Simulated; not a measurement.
# Dielectric function of SiO₂

Cristobalite (SiO₂), space group P4₁2₁2 (No. 92), with a = 4.982 Å and c = 6.963 Å. The program computed the response with LDA, for independent particles, on a mesh of 4 × 4 × 4 k-points, with Gaussian lines of 0.17 eV full width.

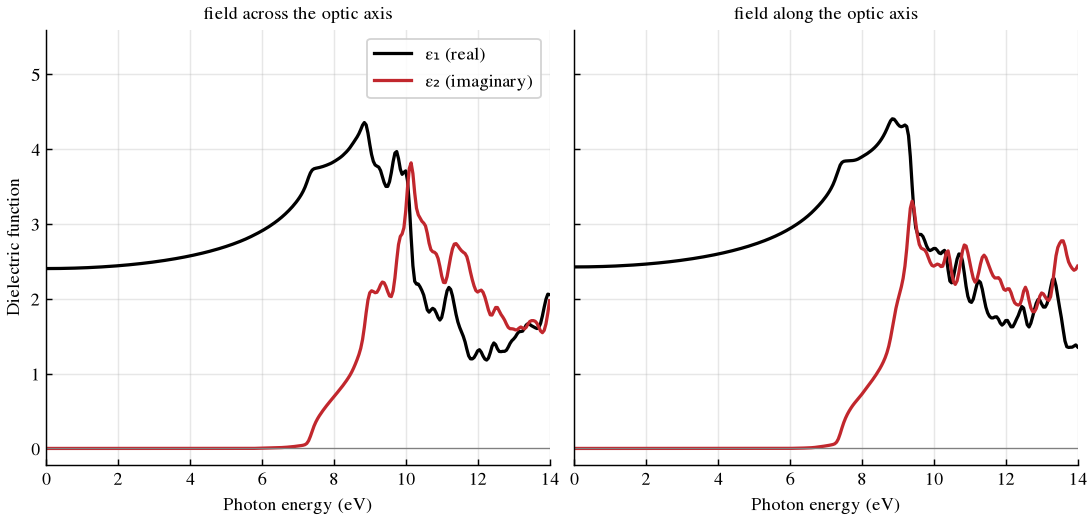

The curve of ε₁ starts from ε∞ = 2.40 with the field across the optic axis, which gives a refractive index of 1.55 for light well below the gap. ε₂ is largest at 10.2 eV, where it reaches 3.82, with a further clear peak at 11.4 eV. This ε₁ stays positive throughout the range shown. With the field along the optic axis, ε₁ starts from 2.42 (an index of 1.56). ε₂ is largest at 9.4 eV, where it reaches 3.30, with further clear peaks at 10.4, 10.9 and 13.6 eV. This ε₁ stays positive throughout the range shown. The smallest vertical gap on the mesh is 5.52 eV, yet ε₂ stays very small up to about 7.2 eV: the transitions in between are weak.

Weak waves in the curves can still stem from the k-mesh. The attraction between electron and hole is left out; with a gap this wide it binds excitons that shape the first part of a measured spectrum. Local fields are left out too. LDA as a rule gives too small a gap, so direct absorption probably starts at a higher energy in the real crystal.

Run time: 33 s on 4 threads of AMD EPYC 9R14 (Zen 4), shared host (SCF and optical response, LDA, SiO2, 12 atoms, k-mesh 5×5×4, cutoff 420 eV, dense mesh 4×4×4).
